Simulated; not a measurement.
C$_{2}$H$_{10}$AlN: single-point calculation

System: C$_{2}$H$_{10}$AlN.
Method: RKS PBE0-D4/def2-TZVPP.

The geometry is the reactant side of a reaction. The reaction was set up to form Al1–N6 and H2–H5 and to break Al1–H2 and H5–N6 (atoms counted from 1 in the order of the input); sticks are drawn by distance alone. The geometry comes from this level: PBE0-D4/def2-TZVP.

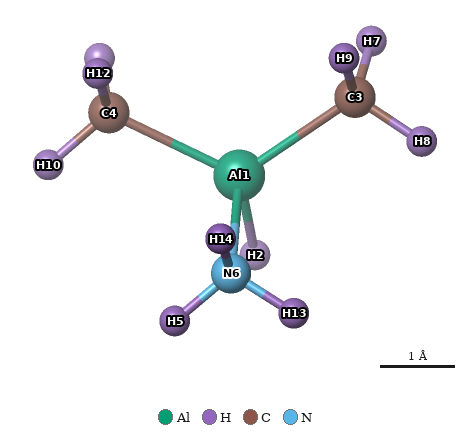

*The structure as given in the input (ball-and-stick view, seen at a tilt; atoms are numbered from 1 in the order of the input). Sticks mark near contacts.*

Bond lengths as drawn: Al–C 1.98 Å, Al–H 1.61 Å, Al–N 2.07 Å, C–H 1.10 Å and H–N 1.01 Å.

Input file
```yaml
crystal:
  periodic: [false, false, false]
  atoms:
    - {symbol: Al, position_ang: [0.412734, 0.508768, -0.014666]}
    - {symbol: H, position_ang: [0.783356, 2.003580, 0.462455]}
    - {symbol: C, position_ang: [-0.209623, 0.290503, -1.878692]}
    - {symbol: C, position_ang: [1.441704, -0.972365, 0.795926]}
    - {symbol: H, position_ang: [-1.231183, 0.447410, 2.007710]}
    - {symbol: N, position_ang: [-1.379338, 0.335702, 1.010129]}
    - {symbol: H, position_ang: [0.627682, 0.373259, -2.580500]}
    - {symbol: H, position_ang: [-0.936919, 1.053101, -2.179656]}
    - {symbol: H, position_ang: [-0.666627, -0.689317, -2.061300]}
    - {symbol: H, position_ang: [1.566849, -0.864428, 1.879351]}
    - {symbol: H, position_ang: [2.452222, -1.019763, 0.375128]}
    - {symbol: H, position_ang: [0.987745, -1.953705, 0.613958]}
    - {symbol: H, position_ang: [-2.031040, 1.054001, 0.711929]}
    - {symbol: H, position_ang: [-1.817462, -0.566946, 0.858029]}
basis:
  gaussian: {orbitals: def2-TZVPP}
hamiltonian: {xc: pbe0, dispersion: d4}
output: {orbitals: {seedname: orbitals}}
```

Launch command:
```bash
dft run in.yaml --threads 4 --pin off --events-out ev --progress --plain --max-ram 9574MiB
```

The program's output
```
Functional definition: PBE0
  name "PBE0"
  cite "Adamo & Barone, J. Chem. Phys. 110, 6158 (1999) doi:10.1063/1.478522"
  cite "Perdew, Burke & Ernzerhof, Phys. Rev. Lett. 77, 3865 (1996) doi:10.1103/PhysRevLett.77.3865"
  parent pbe
  parameter a = 0.25
  parameter kappa = 0.804
  parameter beta = 0.06672455060314922
  exchange = (1 - a)*pbe_x(kappa = kappa, mu = beta*pi^2/3) + a*exact_x
  correlation = pbe_c(beta = beta)
1405 factors; their error is unknown
mean field evaluation 1: about -10304.1828 eV, gradient 8.5e1 eV
mean field evaluation 2: about -10297.0961 eV, gradient 9.5e1 eV
mean field evaluation 4: about -10319.3358 eV, gradient 2.9e0 eV
mean field evaluation 8: about -10319.3561 eV, gradient 1.9e-2 eV
mean field evaluation 16: about -10319.3600 eV, gradient 3.5e-5 eV
mean field -10319.36002460 eV, -379.2294861905 hartree, gradient 3.5e-5 eV, S^2 0.000000; 0 other end points of the search recorded, 0 dependent functions left out
reference -10319.36006291 eV, -379.2294875985 hartree; 21, 21 occupied and 254, 254 virtual orbitals, 1405 factors
Total energy: -10319.55899535 eV, -379.2367982307 hartree
```

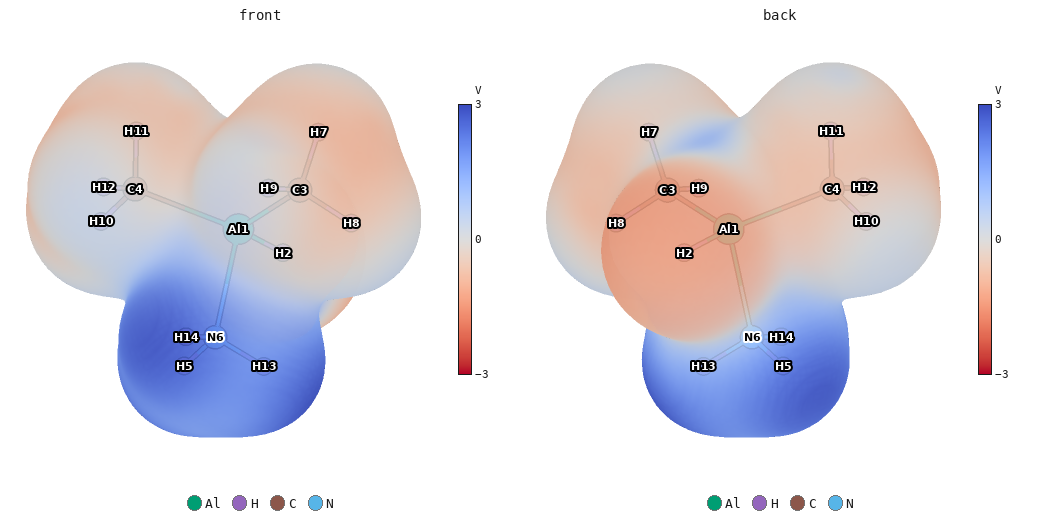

*The electrostatic potential painted on the density surface at 0.002 e/bohr³, seen at a tilt and from behind; the colour scale runs from red (negative) to blue (positive).*

A positive charge is drawn to the negative regions and a negative charge to the positive ones.

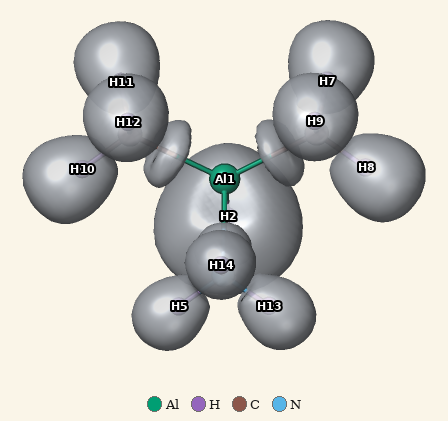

*Isosurface of the ELF at 0.85 (grey), seen at a tilt. Only the valence region is drawn (cores and ρ < 0.01 e/Å³ removed).*

The ELF exceeds this value in two regions between bonded Al–C atoms (shared pairs), ten regions around hydrogen nuclei and one lobe of the valence shell of N pointing towards Al. Along the contacts the grid gives the following. Al–N (2.07 Å): the ELF peaks at about 0.95 in the valence shell of N, 0.7 Å from its nucleus, and is about 0.75 at the midpoint.

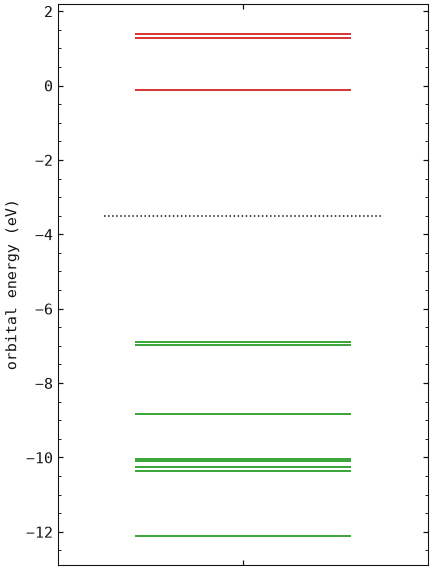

*Orbital energies near the frontier; the dotted line parts filled from empty levels, and levels within 0.02 eV of each other stand side by side.*

Highest filled −6.90 eV, lowest empty −0.11 eV, 6.79 eV apart.

Results in brief

| quantity | value |
| --- | --- |
| outcome | converged |
| total energy | −10319.5590 eV |
| mean-field energy | −10319.3601 eV |
| dispersion energy | −0.1989 eV |
| SCF solution under orbital rotations | stable |
| HOMO | −6.90 eV |
| LUMO | −0.11 eV |
| hardware | 4 threads of Arm Neoverse V1, 23 GiB of memory available, shared host |
| wall time | 2.9 s (CPU time 11 s) |
| peak memory | 0.63 GiB |
